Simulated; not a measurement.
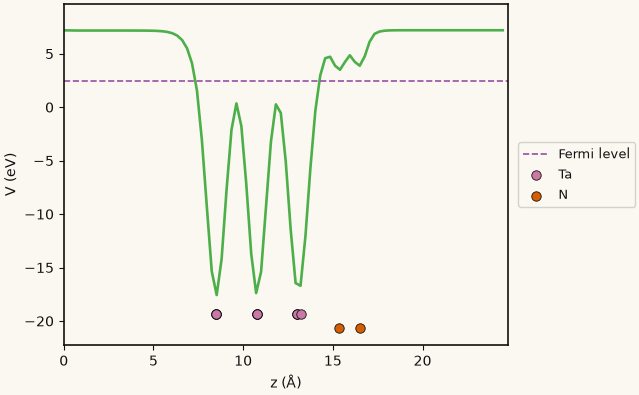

Plane-averaged electrostatic potential energy of an electron across the slab; circles at the bottom mark the heights of the atoms (positions after relaxation).

System: a (110) slab cut from Ta (Im-3m), of composition Ta6N (not the bulk's), ended by Ta planes, 14 atoms in the cell. Starting structure of the relaxation:

```yaml
crystal:
  lattice:
    - [5.68969, 0.00000, 0.00000]
    - [-1.89656, 5.36430, 0.00000]
    - [0.00000, 0.00000, 24.74562]
  atoms:
    - { symbol: Ta, position: [0.25000, 0.25000, 0.34350] }
    - { symbol: Ta, position: [0.25000, 0.75000, 0.34350] }
    - { symbol: Ta, position: [0.75000, 0.25000, 0.34350] }
    - { symbol: Ta, position: [0.75000, 0.75000, 0.34350] }
    - { symbol: Ta, position: [0.50000, 0.50000, 0.43554] }
    - { symbol: Ta, position: [0.50000, 0.00000, 0.43554] }
    - { symbol: Ta, position: [0.00000, 0.50000, 0.43554] }
    - { symbol: Ta, position: [0.00000, 0.00000, 0.43554] }
    - { symbol: Ta, position: [0.75000, 0.75000, 0.52739] }
    - { symbol: Ta, position: [0.75000, 0.25000, 0.52739] }
    - { symbol: Ta, position: [0.25000, 0.75000, 0.52739] }
    - { symbol: Ta, position: [0.25000, 0.25000, 0.52739] }
    - { symbol: N, position: [0.25000, 0.25000, 0.63327] }
    - { symbol: N, position: [0.25000, 0.25000, 0.67772] }
```

Computed with an electronic-structure code: DFT PBE+D3(BJ), scalar-relativistic, plane waves, PAW, no spin polarisation, 6×6×1 k mesh, 420 eV cutoff, Gaussian smearing of 0.1 eV.

> What is the work function?

The work function is 4.77 eV on the top face and 4.74 eV on the bottom face. The two vacuum levels nearly agree, so the slab has next to no dipole along its normal.

> How thick are slab and vacuum?

The outermost atoms are 8.0 Å apart, which leaves 16.8 Å of vacuum in a cell 24.7 Å high.

Spin-orbit coupling is left out, which matters for Ta.

Timing: the PBE+D3(BJ) relaxation behind this (14 atoms in its input) took 4 min of wall time on 4 threads of Intel Xeon Platinum 8259CL (Skylake/Cascade Lake), with a peak memory of 2.1 GiB. The command was `dft run input.yaml --threads 4 --pin off --max-ram 10240MiB --backend cpu --events-out ev --progress --plain --runs-dir out`. The host was shared with other jobs. The program was a development build.
